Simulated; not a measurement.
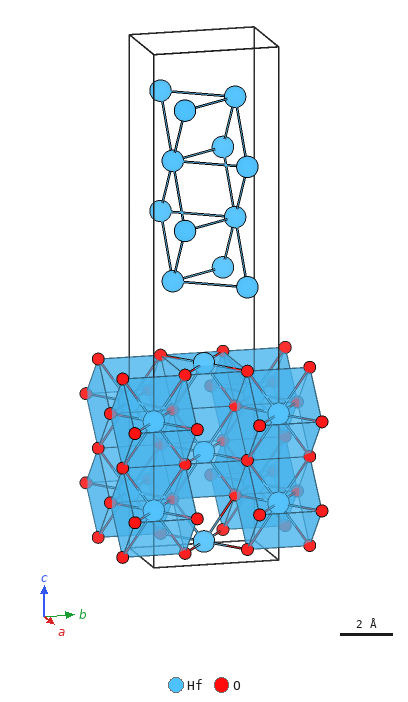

Fig. 1: The starting structure (polyhedral view of the cell of the calculation, seen slightly off an axis; polyhedra are completed across the faces of the cell). An atom can appear more than once, as a periodic image.

**Geometry relaxation of Hf13O10 (part 1 of 5)**

System: Hf13O10 (interface cell, 23 atoms in the cell).
Method: DFT PBEsol, scalar-relativistic, plane waves, PAW, no spin polarisation.

The structure derives from an entry of the Crystallography Open Database. It belongs to a series of runs on one base structure; here: film shifted by (0, 0) in the plane.

## Input
```yaml
crystal:
  lattice:
    - [3.5665804257, 0.0, 0.0]
    - [0.0, 5.0439064094, 0.0]
    - [0.0, 0.0, 20.5340823429]
  atoms:
    - { symbol: Hf, position: [-0.5, -0.5, 0.0243497611] }
    - { symbol: O, position: [0.0, 0.25, 0.0243497611] }
    - { symbol: O, position: [0.0, -0.25, 0.0243497611] }
    - { symbol: Hf, position: [-1.0, -1.0, 0.1111951425] }
    - { symbol: O, position: [-0.5, -0.25, 0.1111951425] }
    - { symbol: O, position: [-0.5, -0.75, 0.1111951425] }
    - { symbol: Hf, position: [-1.5, -1.5, 0.1980405239] }
    - { symbol: O, position: [-1.0, -0.75, 0.1980405239] }
    - { symbol: O, position: [-1.0, -1.25, 0.1980405239] }
    - { symbol: Hf, position: [-2.0, -2.0, 0.2848859053] }
    - { symbol: O, position: [-1.5, -1.25, 0.2848859053] }
    - { symbol: O, position: [-1.5, -1.75, 0.2848859053] }
    - { symbol: Hf, position: [-2.5, -2.5, 0.3717312867] }
    - { symbol: O, position: [-2.0, -1.75, 0.3717312867] }
    - { symbol: O, position: [-2.0, -2.25, 0.3717312867] }
    - { symbol: Hf, position: [-2.0, -2.25, 0.5353616815] }
    - { symbol: Hf, position: [-1.5, -1.75, 0.5353616815] }
    - { symbol: Hf, position: [-2.5011279309, -2.25, 0.6525801571] }
    - { symbol: Hf, position: [-2.0011279309, -1.75, 0.6525801571] }
    - { symbol: Hf, position: [-3.0022558618, -2.25, 0.7697986328] }
    - { symbol: Hf, position: [-2.5022558618, -1.75, 0.7697986328] }
    - { symbol: Hf, position: [-3.5033837927, -2.25, 0.8870171084] }
    - { symbol: Hf, position: [-3.0033837927, -1.75, 0.8870171084] }
basis:
  ecutwfc: 420
kpoints:
  mp_grid: { grid: [10, 7, 2] }
hamiltonian:
  xc: pbesol
scf:
  occupations: { method: gaussian, width: 0.1 }
output:
  forces: true
  stress: true
  eigenvalues: true
  populations: true
  write_density: true
  write_potential: true
  elf: true
  volumetric_format: npy
relax:
  adjacent_minimum: "off"
  f_tol: 0.02
  max_steps: 70
  cell: { fix: [a, b, gamma, alpha, beta], stress_tol: 0.15 }
```

Command:
```bash
dft run input.yaml --threads 4 --pin off --max-ram 10240MiB --backend cpu --events-out ev --progress --plain --runs-dir out
```

## Output
```
Engine: dft, x86_64-unknown-linux-gnu
Pseudopotentials: kind: paw
Pseudopotential: Hf, paw, valence charge 26, recommended cutoff 420 eV (normal), Hf.paw
Pseudopotential: O, paw, valence charge 6, recommended cutoff 420 eV (normal), O.paw
Functional definition: PBEsol
  exchange = pbesol_x
  correlation = pbesol_c
Crystal: 23 atoms, lattice volume = 369.398 Å³
Basis set: ecut = 420 eV, 7239 PW (Γ), exchange–correlation on 48×72×288 points (8 copies of the dense FFT grid, shifted against one another)
Bands: 239, of which v1, the nominal top of the filled ones, is band 199 counted from 1 (198 counted from 0)
Symmetry: 1 space group operations
Space group: P1 (ITA 1), of the structure as read, at distance tolerance 7.2e-5 Å
k-points: 72 of 140 (time reversal used)
Non-local potential: Hf, projectors of the file, l = 0: 3, l = 1: 2, l = 2: 2, l = 3: 3
Non-local potential: O, projectors of the file, l = 0: 2, l = 1: 2, l = 2: 1
PAW form: soft (Blöchl's): semilocal exchange-correlation on the pseudo side does not see the compensation charge
PAW frozen core: Hf, regenerated for the run's functional, and the local potential with it (the file was generated under x = pbe(κ = 0.804, μ = 0.2195149727645171), c = pbe(β = 0.06672455060314922))
PAW frozen core: O, regenerated for the run's functional, and the local potential with it (the file was generated under x = pbe(κ = 0.804, μ = 0.2195149727645171), c = pbe(β = 0.06672455060314922))
PAW one-centre angular grid: Hf, 590 points (default); XC on 64 Gauss nodes
PAW one-centre angular grid: O, 110 points (default); XC on 64 Gauss nodes
Initial density: superposition of atomic densities (neutral atoms: chi_scale 0, normalization atom), corrected by the library's trained network
Initial wavefunctions: pseudopotential atomic-orbital guess
Functional: x = pbesol(κ = 0.804, μ = 0.12345679012345678), c = pbesol(β = 0.046)
SCF iter   1: F=—  HF=-208401.729438 eV  |F-HF|=—  |Δ(HF+E_count)|=         —  Δρ=1.47e-2  dr2=9.32e0  ethr=1.77e-3  ⟨swp⟩=4.3  Hψ=50946  notcnv=0  defer=213
preconditioner: auto → LDOS  [metal: Δε(μ)=0.008 eV  Ē_g=17.093 eV  σ=0.100 eV  W_gap=0.05  n_scr=136 (ndim 8)  ℏωp=37.3 eV  f_vac=0.060  D(μ)=16.05/eV (n_scr^D=144)  β→1.0]
SCF iter   2: F=—  HF=-208401.761085 eV  |F-HF|=—  |Δ(HF+E_count)|=   3.16e-2  Δρ=1.92e-2  dr2=1.20e0  ethr=1.77e-3  ⟨swp⟩=2.0  Hψ=28896  notcnv=0  defer=2190
SCF iter   3: F=—  HF=-208401.466783 eV  |F-HF|=—  |Δ(HF+E_count)|=   2.94e-1  Δρ=3.37e-3  dr2=4.89e-2  ethr=3.01e-4  ⟨swp⟩=2.0  Hψ=26225  notcnv=0  defer=2190
SCF iter   4: F=—  HF=-208401.461333 eV  |F-HF|=—  |Δ(HF+E_count)|=   5.45e-3  Δρ=1.18e-3  dr2=1.51e-2  ethr=1.23e-5  ⟨swp⟩=2.0  Hψ=28079  notcnv=0  defer=2190
SCF iter   5: F=—  HF=-208401.460030 eV  |F-HF|=—  |Δ(HF+E_count)|=   1.30e-3  Δρ=5.27e-4  dr2=1.46e-3  ethr=3.80e-6  ⟨swp⟩=2.0  Hψ=28507  notcnv=0  defer=2190
SCF iter   6: F=—  HF=-208401.459960 eV  |F-HF|=—  |Δ(HF+E_count)|=   7.00e-5  Δρ=2.00e-4  dr2=2.07e-4  ethr=3.67e-7  ⟨swp⟩=2.0  Hψ=29134  notcnv=0  defer=2190
SCF iter   7: F=—  HF=-208401.459954 eV  |F-HF|=—  |Δ(HF+E_count)|=   6.40e-6  Δρ=8.65e-5  dr2=4.26e-5  ethr=5.21e-8  ⟨swp⟩=2.0  Hψ=25372  notcnv=0  defer=2190
SCF iter   8: F=—  HF=-208401.460094 eV  |F-HF|=—  |Δ(HF+E_count)|=   1.41e-4  Δρ=3.31e-5  dr2=5.68e-6  ethr=1.07e-8  ⟨swp⟩=2.0  Hψ=27171  notcnv=0  defer=2174
SCF iter   9: F=—  HF=-208401.460095 eV  |F-HF|=—  |Δ(HF+E_count)|=   1.86e-7  Δρ=1.71e-5  dr2=1.57e-6  ethr=1.43e-9  ⟨swp⟩=2.0  Hψ=25536  notcnv=0  defer=2174
SCF iter  10: F=—  HF=-208401.460094 eV  |F-HF|=—  |Δ(HF+E_count)|=   1.44e-8  Δρ=8.93e-6  dr2=4.32e-7  ethr=3.94e-10  ⟨swp⟩=2.0  Hψ=25651  notcnv=0  defer=2174
SCF iter  11: F=—  HF=-208401.460094 eV  |F-HF|=—  |Δ(HF+E_count)|=   3.24e-8  Δρ=4.32e-6  dr2=1.08e-7  ethr=1.09e-10  ⟨swp⟩=2.0  Hψ=25771  notcnv=0  defer=2174
SCF iter  12: F=-208401.460094 eV  HF=-208401.460094 eV  |F-HF|=1.36e-8  |Δ(HF+E_count)|=   8.35e-9  Δρ=1.82e-6  dr2=1.98e-8  ethr=2.51e-11  ⟨swp⟩=15.5  Hψ=134568  notcnv=0
SCF 1 converged in 12 iterations: F = -208401.460094 eV  dr2 = 1.98e-8
  greatest PAW one-centre occupation: 0.999 electrons in one spin orbital (limit 2), on the Hf atom at site 6 (counted from 0), in its partial waves of l = 3
relax step   1: F+E_penalty+E_count = -208401.46009443 eV  Δ(F+E_penalty+E_count) = +0.000e0 eV  max|allowed force component| = 3.586e0 eV/Å  Δτ_max = 0.0000 Å  P = -6.106 GPa  Ω = 369.398 Å³  fix = [a, b, alpha, beta, gamma]  reactions: a -9.287, b -2.913 GPa; alpha +0.857, beta -0.039, gamma -0.000 GPa/rad  (12 SCF iters, dr2 threshold 1.00e-7 eV, accepted)
Crystal: 23 atoms, lattice volume = 359.783 Å³
Basis set: ecut = 420 eV, 6985 PW (Γ), exchange–correlation on 48×72×288 points (8 copies of the dense FFT grid, shifted against one another)
Initial density: handed on by an earlier stage of this run
Initial wavefunctions: those handed on with the density
SCF iter   1: F=—  HF=-208403.990896 eV  |F-HF|=—  |Δ(HF+E_count)|=         —  Δρ=2.35e-2  dr2=1.88e1  ethr=3.10e-3  ⟨swp⟩=5.2  Hψ=65809  notcnv=0  defer=964
preconditioner: auto → LDOS  [metal: Δε(μ)=0.001 eV  Ē_g=17.238 eV  σ=0.100 eV  W_gap=0.01  n_scr=130 (ndim 8)  ℏωp=37.8 eV  f_vac=0.052  D(μ)=14.16/eV (n_scr^D=130)  β→1.0]
SCF iter   2: F=—  HF=-208403.434028 eV  |F-HF|=—  |Δ(HF+E_count)|=   5.57e-1  Δρ=1.37e-2  dr2=1.72e0  ethr=3.10e-3  ⟨swp⟩=3.0  Hψ=22393  notcnv=0  defer=2257
SCF iter   3: F=—  HF=-208403.136755 eV  |F-HF|=—  |Δ(HF+E_count)|=   2.97e-1  Δρ=7.26e-3  dr2=4.74e-1  ethr=4.31e-4  ⟨swp⟩=3.0  Hψ=33893  notcnv=0  defer=2260
SCF iter   4: F=—  HF=-208403.058400 eV  |F-HF|=—  |Δ(HF+E_count)|=   7.84e-2  Δρ=2.92e-3  dr2=7.01e-2  ethr=1.19e-4  ⟨swp⟩=2.5  Hψ=28985  notcnv=0  defer=2260
SCF iter   5: F=—  HF=-208403.050368 eV  |F-HF|=—  |Δ(HF+E_count)|=   8.03e-3  Δρ=1.20e-3  dr2=9.24e-3  ethr=1.76e-5  ⟨swp⟩=2.1  Hψ=29284  notcnv=0  defer=2230
SCF iter   6: F=—  HF=-208403.049437 eV  |F-HF|=—  |Δ(HF+E_count)|=   9.30e-4  Δρ=4.23e-4  dr2=1.52e-3  ethr=2.32e-6  ⟨swp⟩=2.0  Hψ=25528  notcnv=0  defer=2230
SCF iter   7: F=—  HF=-208403.049542 eV  |F-HF|=—  |Δ(HF+E_count)|=   1.05e-4  Δρ=1.86e-4  dr2=2.38e-4  ethr=3.81e-7  ⟨swp⟩=2.0  Hψ=25302  notcnv=0  defer=2230
SCF iter   8: F=—  HF=-208403.049543 eV  |F-HF|=—  |Δ(HF+E_count)|=   5.30e-7  Δρ=8.46e-5  dr2=3.19e-5  ethr=5.98e-8  ⟨swp⟩=2.0  Hψ=25418  notcnv=0  defer=2230
SCF iter   9: F=—  HF=-208403.049541 eV  |F-HF|=—  |Δ(HF+E_count)|=   1.55e-6  Δρ=4.46e-5  dr2=8.70e-6  ethr=8.02e-9  ⟨swp⟩=2.1  Hψ=27136  notcnv=0  defer=2230
SCF iter  10: F=-208403.049539 eV  HF=-208403.049540 eV  |F-HF|=1.04e-6  |Δ(HF+E_count)|=   7.16e-7  Δρ=1.73e-5  dr2=1.54e-6  ethr=5.78e-10  ⟨swp⟩=17.5  Hψ=188833  notcnv=0
SCF 2 converged in 10 iterations: F = -208403.049539 eV  dr2 = 1.54e-6
[... from here on the iterations of each SCF are left out, up to the last one ...]
relax step   2: F+E_penalty+E_count = -208403.04953934 eV  Δ(F+E_penalty+E_count) = -1.589e0 eV  max|allowed force component| = 1.217e0 eV/Å  Δτ_max = 0.1950 Å  P = -2.970 GPa  Ω = 359.783 Å³  energy of the carried Pulay correction = +2.616e-2 eV  fix = [a, b, alpha, beta, gamma]  reactions: a -5.615, b -0.358 GPa; alpha +0.364, beta -0.022, gamma -0.001 GPa/rad  (10 SCF iters, dr2 threshold 2.30e-6 eV, accepted)
[... from here on the SCF iterations and repeated set-up lines of each step are left out, up to the last step ...]
SCF 3 converged in 10 iterations: F = -208403.886993 eV  dr2 = 4.46e-7
relax step   3: F+E_penalty+E_count = -208403.88699308 eV  Δ(F+E_penalty+E_count) = -8.375e-1 eV  max|allowed force component| = 9.289e-1 eV/Å  Δτ_max = 0.1931 Å  P = -0.584 GPa  Ω = 350.493 Å³  energy of the carried Pulay correction = +5.211e-2 eV  fix = [a, b, alpha, beta, gamma]  reactions: a -3.584, b +1.070 GPa; alpha -0.434, beta -0.015, gamma +0.002 GPa/rad  (10 SCF iters, dr2 threshold 2.30e-6 eV, accepted)
SCF 4 converged in 9 iterations: F = -208404.462338 eV  dr2 = 9.08e-7
relax step   4: F+E_penalty+E_count = -208404.46233807 eV  Δ(F+E_penalty+E_count) = -5.753e-1 eV  max|allowed force component| = 9.735e-1 eV/Å  Δτ_max = 0.1951 Å  P = -0.436 GPa  Ω = 348.082 Å³  energy of the carried Pulay correction = +5.895e-2 eV  fix = [a, b, alpha, beta, gamma]  reactions: a -3.619, b +1.356 GPa; alpha -1.010, beta -0.017, gamma +0.002 GPa/rad  (9 SCF iters, dr2 threshold 2.30e-6 eV, accepted)
SCF 5 converged in 9 iterations: F = -208404.761758 eV  dr2 = 2.00e-6
relax step   5: F+E_penalty+E_count = -208404.76175822 eV  Δ(F+E_penalty+E_count) = -2.994e-1 eV  max|allowed force component| = 7.190e-1 eV/Å  Δτ_max = 0.1953 Å  P = +0.040 GPa  Ω = 347.188 Å³  energy of the carried Pulay correction = +6.150e-2 eV  fix = [a, b, alpha, beta, gamma]  reactions: a -3.973, b +2.385 GPa; alpha -1.463, beta -0.007, gamma +0.005 GPa/rad  (9 SCF iters, dr2 threshold 2.30e-6 eV, accepted)
SCF 6 converged in 9 iterations: F = -208404.945257 eV  dr2 = 2.11e-6
relax step   6: F+E_penalty+E_count = -208404.94525729 eV  Δ(F+E_penalty+E_count) = -1.835e-1 eV  max|allowed force component| = 3.363e-1 eV/Å  Δτ_max = 0.2000 Å  P = +0.037 GPa  Ω = 347.077 Å³  energy of the carried Pulay correction = +6.182e-2 eV  fix = [a, b, alpha, beta, gamma]  reactions: a -4.093, b +3.268 GPa; alpha -1.157, beta +0.002, gamma +0.002 GPa/rad  (9 SCF iters, dr2 threshold 2.30e-6 eV, accepted)
SCF 7 converged in 8 iterations: F = -208404.982696 eV  dr2 = 1.91e-6
relax step   7: F+E_penalty+E_count = -208404.98269615 eV  Δ(F+E_penalty+E_count) = -3.744e-2 eV  max|allowed force component| = 3.332e-1 eV/Å  Δτ_max = 0.0686 Å  P = -0.249 GPa  Ω = 348.508 Å³  energy of the carried Pulay correction = +5.774e-2 eV  fix = [a, b, alpha, beta, gamma]  reactions: a -3.981, b +2.564 GPa; alpha -1.463, beta +0.002, gamma +0.001 GPa/rad  (8 SCF iters, dr2 threshold 2.30e-6 eV, accepted)
SCF 8 converged in 9 iterations: F = -208405.036348 eV  dr2 = 2.09e-6
relax step   8: F+E_penalty+E_count = -208405.03634763 eV  Δ(F+E_penalty+E_count) = -5.365e-2 eV  max|allowed force component| = 3.424e-1 eV/Å  Δτ_max = 0.1317 Å  P = -0.317 GPa  Ω = 351.583 Å³  energy of the carried Pulay correction = +4.903e-2 eV  fix = [a, b, alpha, beta, gamma]  reactions: a -3.976, b +2.167 GPa; alpha -1.801, beta +0.003, gamma -0.000 GPa/rad  (9 SCF iters, dr2 threshold 2.30e-6 eV, accepted)
SCF 9 converged in 10 iterations: F = -208405.073783 eV  dr2 = 9.74e-7
relax step   9: F+E_penalty+E_count = -208405.07378286 eV  Δ(F+E_penalty+E_count) = -3.744e-2 eV  max|allowed force component| = 5.939e-1 eV/Å  Δτ_max = 0.1329 Å  P = -0.941 GPa  Ω = 356.040 Å³  energy of the carried Pulay correction = +3.654e-2 eV  fix = [a, b, alpha, beta, gamma]  reactions: a -4.771, b +1.773 GPa; alpha -2.034, beta -0.000, gamma +0.001 GPa/rad  (10 SCF iters, dr2 threshold 2.30e-6 eV, accepted)
SCF 10 converged in 10 iterations: F = -208405.087687 eV  dr2 = 1.84e-6
relax step  10: F+E_penalty+E_count = -208405.08768685 eV  Δ(F+E_penalty+E_count) = -1.390e-2 eV  max|allowed force component| = 6.026e-1 eV/Å  Δτ_max = 0.1516 Å  P = -2.477 GPa  Ω = 360.947 Å³  energy of the carried Pulay correction = +2.296e-2 eV  fix = [a, b, alpha, beta, gamma]  reactions: a -6.839, b +0.788 GPa; alpha -1.969, beta -0.006, gamma +0.001 GPa/rad  (10 SCF iters, dr2 threshold 2.30e-6 eV, accepted)
SCF 11 converged in 11 iterations: F = -208405.189557 eV  dr2 = 8.72e-7
relax step  11: F+E_penalty+E_count = -208405.18955711 eV  Δ(F+E_penalty+E_count) = -1.019e-1 eV  max|allowed force component| = 7.087e-1 eV/Å  Δτ_max = 0.2000 Å  P = -1.731 GPa  Ω = 361.860 Å³  energy of the carried Pulay correction = +2.045e-2 eV  fix = [a, b, alpha, beta, gamma]  reactions: a -7.683, b +0.437 GPa; alpha -1.942, beta +0.001, gamma -0.001 GPa/rad  (11 SCF iters, dr2 threshold 2.30e-6 eV, accepted)
SCF 12 converged in 9 iterations: F = -208405.238996 eV  dr2 = 4.08e-7
relax step  12: F+E_penalty+E_count = -208405.23899590 eV  Δ(F+E_penalty+E_count) = -4.944e-2 eV  max|allowed force component| = 2.907e-1 eV/Å  Δτ_max = 0.0856 Å  P = -2.596 GPa  Ω = 362.302 Å³  energy of the carried Pulay correction = +1.924e-2 eV  fix = [a, b, alpha, beta, gamma]  reactions: a -7.879, b +0.025 GPa; alpha -1.667, beta -0.001, gamma -0.000 GPa/rad  (9 SCF iters, dr2 threshold 2.30e-6 eV, accepted)
SCF 13 converged in 10 iterations: F = -208405.231765 eV  dr2 = 2.25e-6
relax step  13: F+E_penalty+E_count = -208405.23176451 eV  Δ(F+E_penalty+E_count) = +7.231e-3 eV  max|allowed force component| = 5.625e-1 eV/Å  Δτ_max = 0.2000 Å  P = -3.382 GPa  Ω = 368.808 Å³  energy of the carried Pulay correction = +1.587e-3 eV  fix = [a, b, alpha, beta, gamma]  reactions: a -9.400, b -0.882 GPa; alpha -1.855, beta -0.000, gamma -0.000 GPa/rad  (10 SCF iters, dr2 threshold 2.30e-6 eV, accepted)
SCF 14 converged in 9 iterations: F = -208405.273100 eV  dr2 = 1.89e-6
relax step  14: F+E_penalty+E_count = -208405.27310028 eV  Δ(F+E_penalty+E_count) = -4.134e-2 eV  max|allowed force component| = 1.185e-1 eV/Å  Δτ_max = 0.0912 Å  P = -3.177 GPa  Ω = 365.973 Å³  energy of the carried Pulay correction = +9.240e-3 eV  fix = [a, b, alpha, beta, gamma]  reactions: a -8.930, b -0.478 GPa; alpha -1.820, beta -0.000, gamma -0.000 GPa/rad  (9 SCF iters, dr2 threshold 2.30e-6 eV, accepted)
SCF 15 converged in 11 iterations: F = -208405.298491 eV  dr2 = 8.36e-7
relax step  15: F+E_penalty+E_count = -208405.29849120 eV  Δ(F+E_penalty+E_count) = -2.539e-2 eV  max|allowed force component| = 4.308e-1 eV/Å  Δτ_max = 0.1785 Å  P = -3.620 GPa  Ω = 368.865 Å³  energy of the carried Pulay correction = +1.432e-3 eV  fix = [a, b, alpha, beta, gamma]  reactions: a -10.286, b -1.140 GPa; alpha -1.668, beta +0.000, gamma -0.000 GPa/rad  (11 SCF iters, dr2 threshold 8.77e-7 eV, accepted)
SCF 16 converged in 11 iterations: F = -208405.300499 eV  dr2 = 4.98e-7
relax step  16: F+E_penalty+E_count = -208405.30049906 eV  Δ(F+E_penalty+E_count) = -2.008e-3 eV  max|allowed force component| = 4.657e-1 eV/Å  Δτ_max = 0.1951 Å  P = -4.684 GPa  Ω = 372.985 Å³  energy of the carried Pulay correction = -9.588e-3 eV  fix = [a, b, alpha, beta, gamma]  reactions: a -12.507, b -2.431 GPa; alpha -1.655, beta +0.000, gamma -0.000 GPa/rad  (11 SCF iters, dr2 threshold 2.30e-6 eV, accepted)
SCF 17 converged in 10 iterations: F = -208405.334976 eV  dr2 = 3.28e-7
relax step  17: F+E_penalty+E_count = -208405.33497580 eV  Δ(F+E_penalty+E_count) = -3.448e-2 eV  max|allowed force component| = 2.713e-1 eV/Å  Δτ_max = 0.0993 Å  P = -4.644 GPa  Ω = 371.728 Å³  energy of the carried Pulay correction = -6.238e-3 eV  fix = [a, b, alpha, beta, gamma]  reactions: a -11.955, b -2.072 GPa; alpha -1.759, beta +0.000, gamma -0.000 GPa/rad  (10 SCF iters, dr2 threshold 2.30e-6 eV, accepted)
SCF 18 converged in 10 iterations: F = -208405.314815 eV  dr2 = 9.49e-7
relax step  18: F+E_penalty+E_count = -208405.31481531 eV  Δ(F+E_penalty+E_count) = +2.016e-2 eV  max|allowed force component| = 3.618e-1 eV/Å  Δτ_max = 0.2000 Å  P = -5.765 GPa  Ω = 374.598 Å³  energy of the carried Pulay correction = -1.387e-2 eV  fix = [a, b, alpha, beta, gamma]  (10 SCF iters, dr2 threshold 2.30e-6 eV, rejected (line search))
SCF 19 converged in 14 iterations: F = -208405.355282 eV  dr2 = 6.04e-10
relax step  19: F+E_penalty+E_count = -208405.35528209 eV  Δ(F+E_penalty+E_count) = -2.031e-2 eV  max|allowed force component| = 1.120e-1 eV/Å  Δτ_max = 0.1000 Å  P = -5.061 GPa  Ω = 373.396 Å³  energy of the carried Pulay correction = -1.068e-2 eV  fix = [a, b, alpha, beta, gamma]  reactions: a -12.727, b -2.653 GPa; alpha -1.673, beta -0.001, gamma +0.000 GPa/rad  (14 SCF iters, accepted)
SCF 20 converged in 9 iterations: F = -208405.354629 eV  dr2 = 3.19e-7
relax step  20: F+E_penalty+E_count = -208405.35462859 eV  Δ(F+E_penalty+E_count) = +6.535e-4 eV  max|allowed force component| = 1.250e-1 eV/Å  Δτ_max = 0.0567 Å  P = -5.409 GPa  Ω = 374.137 Å³  energy of the carried Pulay correction = -1.265e-2 eV  fix = [a, b, alpha, beta, gamma]  reactions: a -13.145, b -2.903 GPa; alpha -1.635, beta +0.001, gamma -0.000 GPa/rad  (9 SCF iters, dr2 threshold 7.85e-7 eV, accepted)
SCF 21 converged in 7 iterations: F = -208405.356595 eV  dr2 = 8.21e-7
relax step  21: F+E_penalty+E_count = -208405.35659538 eV  Δ(F+E_penalty+E_count) = -1.967e-3 eV  max|allowed force component| = 8.001e-2 eV/Å  Δτ_max = 0.0247 Å  P = -5.331 GPa  Ω = 374.106 Å³  energy of the carried Pulay correction = -1.256e-2 eV  fix = [a, b, alpha, beta, gamma]  reactions: a -13.119, b -2.874 GPa; alpha -1.564, beta -0.000, gamma +0.000 GPa/rad  (7 SCF iters, dr2 threshold 9.77e-7 eV, accepted)
SCF 22 converged in 7 iterations: F = -208405.357338 eV  dr2 = 9.37e-8
relax step  22: F+E_penalty+E_count = -208405.35733816 eV  Δ(F+E_penalty+E_count) = -7.428e-4 eV  max|allowed force component| = 3.781e-2 eV/Å  Δτ_max = 0.0100 Å  P = -5.329 GPa  Ω = 374.019 Å³  energy of the carried Pulay correction = -1.233e-2 eV  fix = [a, b, alpha, beta, gamma]  reactions: a -13.104, b -2.870 GPa; alpha -1.621, beta +0.000, gamma +0.000 GPa/rad  (7 SCF iters, dr2 threshold 4.00e-7 eV, accepted)
SCF 23 converged in 8 iterations: F = -208405.357530 eV  dr2 = 3.46e-8
```

Timing: the PBEsol cell relaxation behind this (23 atoms in its input) needed 52 min of wall time on 4 threads of AMD EPYC 9R45 (Zen 5), with a peak memory of 5.2 GiB. The host was shared, so the time is rough. The program was a development build.
